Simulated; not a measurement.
# The self-interstitial H_i (4-fold void) in MgH2 (P4_2/mnm) at charge +1, part 2 of 2

How does the lattice of MgH2 (P4_2/mnm) respond to H_i (4-fold void) at charge +1, and which states lie at the filling edge? The model is a cell of 72 host atoms with 1 H put in.

Plane-wave PAW DFT, r2SCAN; relaxation and single points of a defect supercell at fixed charge in a uniform background.

So far. Step 2 (Relaxation, r2SCAN): Among the atoms that came to bonding distance: H16–H73 0.76 Å (from 1.79).

### Step 3. Levels and charges at this geometry

Level of this step: plane-wave PAW DFT, r2SCAN; single point of a charged defect supercell on the structure relaxed with r2SCAN.

This run also reports how far each state near the gap is spread.

File qp1.point/input.yaml:

```yaml
crystal:
  checkpoint: "../qp1.relax_smeared.run"
  host: checkpoint
total_charge: 1
basis:
  ecutwfc: 500
  xc_grid: 2
hamiltonian:
  xc: r2scan
kpoints:
  mp_grid: { grid: [1, 1, 1] }
scf:
  occupations: { method: fermi_dirac, width: 0.01 }
  max_iter: 100
output:
  forces: true
  eigenvalues: true
  charged_corrections:
    epsilon: [4.16, 4.16, 4.21]
    static_epsilon: [11.89, 11.89, 8.5]
    defect_position: [0.25, 0.0, 0.75]
  eigenstates: { localisation: true }
  populations: true
  band_densities: [{ bands: [v1, v1] }, { bands: [c1, c1] }]
  write_density: true
  write_potential: true
  volumetric_format: npy
  elf: true
checkpoint:
  read: "../qp1.relax_smeared.run"
  write: "../qp1.point.run"
  compress: false
  write_wavefunctions: false
  write_every: 100000
```

On the command line:

```sh
> dft run input.yaml --threads 4 --pin off --max-ram 7536MiB --backend cpu --events-out ev --progress --plain --runs-dir out
```

Numbers of over 12 decimals in the logs are rounded to 6 here.

Log:

```text
[...]
Warning: at least one further symmetry operation maps every atom of the structure, as the run holds it, onto an atom to within 2.29e-5 (fractional), and is not used: no operation is sought that the atoms, as the run holds them, miss by more than 2.00e-5, [...]
crystal.checkpoint: the structure is that of <dir>, a `relax` run, at its step 14: its result, under r2scan at a charge of 1 e; 73 atoms read, 0 with a starting moment; crystal.structure_sha256 for this input is
[...]
Crystal: 73 atoms, lattice volume = 723.315 Å³
Basis set: ecut = 500 eV, 18333 PW (Γ), exchange–correlation on 144×144×144 points (8 copies of the dense FFT grid, shifted against one another)
Bands: 217, of which v1, the nominal top of the filled ones, is band 144 counted from 1 (143 counted from 0)
Symmetry: 1 space group operations
[...]
k-points: 1
[...]
SCF iter   1: F=—  HF=-47036.350652 eV  |F-HF|=—  |Δ(HF+E_count)|=         —  Δρ=4.96e-7  dr2=2.16e-9  dr2_τ=3.49e-11  ethr=2.37e-12  ⟨swp⟩=4.0  Hψ=504  notcnv=0
[...]
SCF iter   2: F=-47036.350652 eV  HF=-47036.350652 eV  |F-HF|=6.18e-10  |Δ(HF+E_count)|=  9.02e-10  Δρ=3.15e-7  dr2=8.81e-10  dr2_τ=1.34e-11  ethr=1.00e-12  ⟨swp⟩=6.0  Hψ=725  notcnv=0
SCF 1 converged in 2 iterations: F = -47036.350652 eV  dr2 = 8.81e-10
[...]
SCF converged after 2 iterations
Free energy (F): -47036.350652 eV
[...]
Internal energy: -47036.350652 eV  (E = F + TS)
E sigma→0 (E₀):  -47036.350652 eV
Fermi energy:    3.956057 eV
[...]
--- Forces (eV/Å), atoms counted from 1 ---
  atom   1  Mg     0.00027627    -0.00013754    -0.00045167
  atom   2  Mg     0.00030531     0.00019900    -0.00026191
  [... 2 atoms left out ...]
  atom   5  H     -0.00002605    -0.00012255     0.00004455
  [... 7 atoms left out ...]
  atom  13  Mg     0.00009088    -0.00028279    -0.00002445
  atom  14  Mg     0.00037638     0.00012270     0.00028829
  [... 1 atom left out ...]
  atom  16  H     -0.00020914    -0.00052173     0.00004737
  atom  17  H     -0.00004922    -0.00013751    -0.00019903
  [... 13 atoms left out ...]
  atom  31  Mg     0.00026056     0.00033510    -0.00020258
  [... 1 atom left out ...]
  atom  33  H     -0.00009921    -0.00023567    -0.00022545
  [... 2 atoms left out ...]
  atom  36  H      0.00021564    -0.00025384     0.00000279
  [... 13 atoms left out ...]
  atom  50  Mg    -0.00028403     0.00042621     0.00009346
  [... 22 atoms left out ...]
  atom  73  H      0.00110639     0.00088307     0.00001244
  max |Σ_I F_I| component: 7.49e-3 eV/Å
[...]
F Makov-Payne    = n/a  (the rows are of the electrons' constant alone; dft place-levels tells what screens the charge)
[...]
--- Band table (eV) ---
[...]
--- Löwdin populations: 73 sites ---
  site symbol       q [e]
     0     Mg      8.5090
     1     Mg      8.5145
  [... 2 atoms left out ...]
     4      H      1.7052
  [... 7 atoms left out ...]
    12     Mg      8.5169
    13     Mg      8.5145
  [... 1 atom left out ...]
    15      H      1.0015
    16      H      1.7052
  [... 13 atoms left out ...]
    30     Mg      8.5181
  [... 1 atom left out ...]
    32      H      1.7000
  [... 2 atoms left out ...]
    35      H      1.7072
  [... 13 atoms left out ...]
    49     Mg      8.5188
  [... 22 atoms left out ...]
    72      H      1.0010
  spilling = 0.005351 (of n_electrons = 288.000000)
--- Band densities, each state counted as filled ---
  window                                       electrons  max residual (eV)  cut levels
  bands: [v1, v1]                               2.000000             1.6e-9           0
  bands: [c1, c1]                               2.000000             2.3e-5           0
```

The job ended after 4.3 s (4 threads of Intel Xeon Platinum 8375C at 2.90GHz (Ice Lake), shared host; peak memory 1.2 GiB).

States next to the filling edge at the first k-point, on the run's own zero (eigenstates.tsv). The participation number counts the atoms that a state is spread over, of 73; bands count from 0.

| spin | band | energy (eV) | occupation | participation | largest share on | share |
| --- | --- | --- | --- | --- | --- | --- |
| both | 138 | 1.276 | 2.00 | 9.4 | H45 | 0.17 |
| both | 139 | 1.310 | 2.00 | 40.2 | H70 | 0.06 |
| both | 140 | 1.324 | 2.00 | 16.9 | H3 | 0.08 |
| both | 141 | 1.341 | 2.00 | 19.1 | H34 | 0.09 |
| both | 142 | 1.359 | 2.00 | 17.1 | H22 | 0.09 |
| both | 143 | 1.368 | 2.00 | 18.4 | H9 | 0.08 |
| both | 144 | 6.540 | 0.00 | 21.1 | H16 | 0.13 |
| both | 145 | 7.140 | 0.00 | 33.2 | H72 | 0.08 |
| both | 146 | 7.257 | 0.00 | 41.1 | H73 | 0.06 |
| both | 147 | 7.357 | 0.00 | 34.6 | Mg38 | 0.08 |
| both | 148 | 7.442 | 0.00 | 58.4 | Mg61 | 0.03 |

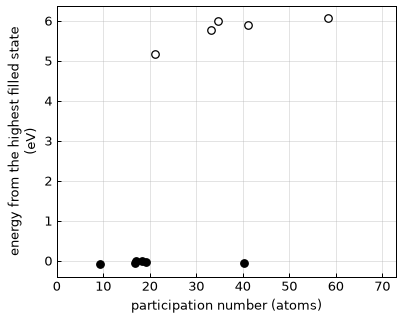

States next to the filling edge at the first k-point: energy against spread. Filled marks are occupied, open marks empty.

Under r2SCAN at the zone centre alone, the highest filled state is spread over 18 of 73 atoms, and the lowest empty one, 5.17 eV above it, is spread over 21 of 73 atoms.

Valence electrons by atom (Löwdin), nearest atoms first, with the excess over far atoms of the same element, which can also hold differences between inequivalent host sites (the log counts sites from 0):

| atom | distance from the centre (Å) | electrons | excess |
| --- | --- | --- | --- |
| H73 | 1.42 | 1.001 | -0.705 |
| H17 | 1.75 | 1.705 | -0.001 |
| H33 | 1.76 | 1.700 | -0.006 |
| H36 | 1.80 | 1.707 | 0.001 |
| H16 | 2.09 | 1.001 | -0.704 |
| Mg14 | 2.39 | 8.514 | 0.003 |
| Mg31 | 2.39 | 8.518 | 0.007 |
| Mg50 | 2.59 | 8.519 | 0.007 |

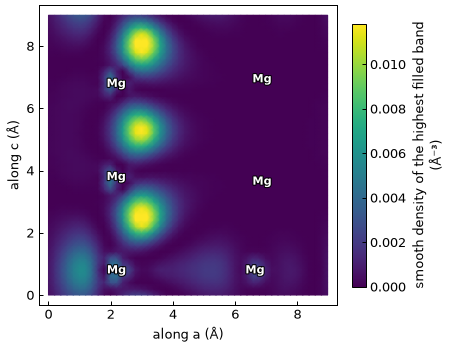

Smooth density of the highest filled band in the ac plane at fractional y = 0.000, through the centre, with atoms of Mg within 0.45 Å of it.

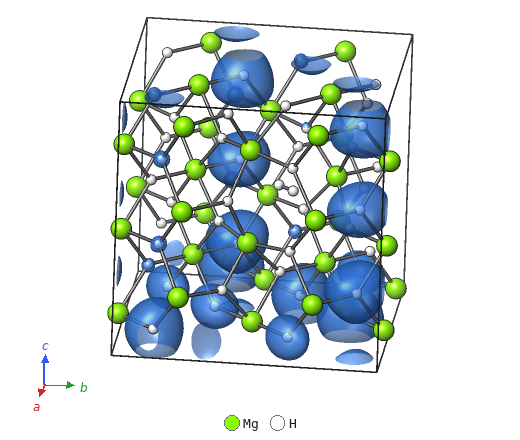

Surface of smooth density of the highest filled band = 0.008 Å⁻³, which holds about 70 % of the integral of its size.

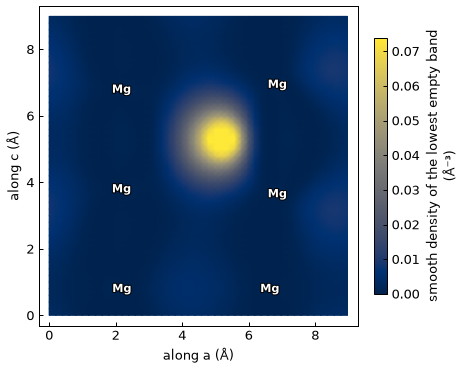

Smooth density of the lowest empty band in the ac plane at fractional y = 0.000, through the centre, with atoms of Mg within 0.45 Å of it.

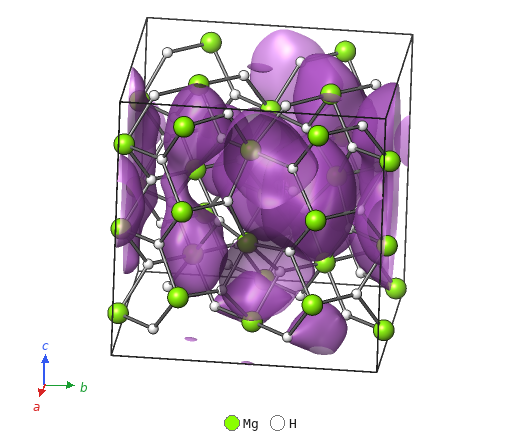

Surface of smooth density of the lowest empty band = 0.0036 Å⁻³, which holds about 70 % of the integral of its size.

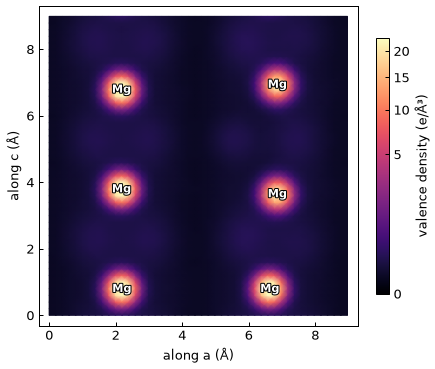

Valence density in the ac plane at fractional y = 0.000, through the centre, with atoms of Mg within 0.45 Å of it. It is the smooth field of the valence electrons, not physical close to the nuclei. The colour scale is stretched toward low values.

From the caveats of place-levels on the r2SCAN run of this state at the zone centre alone, each cut to its opening words:

- charge +1: it parts from the run at its places by a charge that spreads by about 1.8 Å along one vector (1.6 Å or more is wide), by its potential at epsilon [4.16, 4.16, [...]
- charge +1: its only k-point is the zone centre, where a defect's energies can be off by tenths of an eV or more
- charge +1: its displacements don't fall off away from the defect: farther atoms stand 0.039 Å off the host's places

### Step 4. Results

| Quantity | Value |
| --- | --- |
| charge | +1 |
| total moment | none, the run has no spin polarisation |
| energy gained in the first finished relaxation of this state as set up | 2.99 eV, from the start as set up |
| largest displacement from the places given at the start | 1.42 Å |
| neighbours of H73 | H 0.76, Mg 2.23, Mg 2.33, Mg 2.33, H 2.47, H 2.47, H 2.47, H 2.47 Å |
| highest filled state at the first k-point | spread over 18 of 73 atoms |
| lowest empty state at the first k-point | 5.17 eV above it, spread over 21 of 73 atoms |

What this shows: At charge +1 the cell relaxes by 2.99 eV from its start (a figure that depends in part on that start) in its first finished relaxation; after the last one (r2SCAN) atoms stand up to 1.42 Å from the places given at the start; at the first k-point the highest filled state is spread over 18 of 73 atoms and the lowest empty one lies 5.17 eV above it. place-levels (r2SCAN) holds charge +1 at 0 μB. The energy fell by 2.989 eV from the randomly displaced start; against the sites as typed, H73 ends farthest off, by 1.42 Å, once the mean shift is taken out. H73 ends 1.42 Å from where it was put, so the defect's name tells the start alone. Against a neutral run at the same places, place-levels reads the difference in charge as wide (1.84 Å where it is widest against the cell, wide from 1.55 Å); the carrier so read can be that of either run. Keep in mind: sampling at the zone centre alone can move energies of charged and open-shell states by tenths of an eV or more in cells of this size; the images are only 9.0 Å apart; r2SCAN makes the gap too small and tends to spread out bound carriers.

[Logs are printed without paths, hosts, clocks, repeated set-up lines and the standing remarks that a program may print on its own settings, such as how far it seeks lower states.]

[Hosts, paths, dates, database ids (printed as entryN), source tags and the programs' standing remarks are cut or masked in the printed files.]

[A defect's name tells the site on which it was built; relaxed atoms can leave that site.]

[For some hosts the program warned that the k-mesh of the response run may be too coarse for force constants and the static dielectric constant; such warnings are not shown here.]
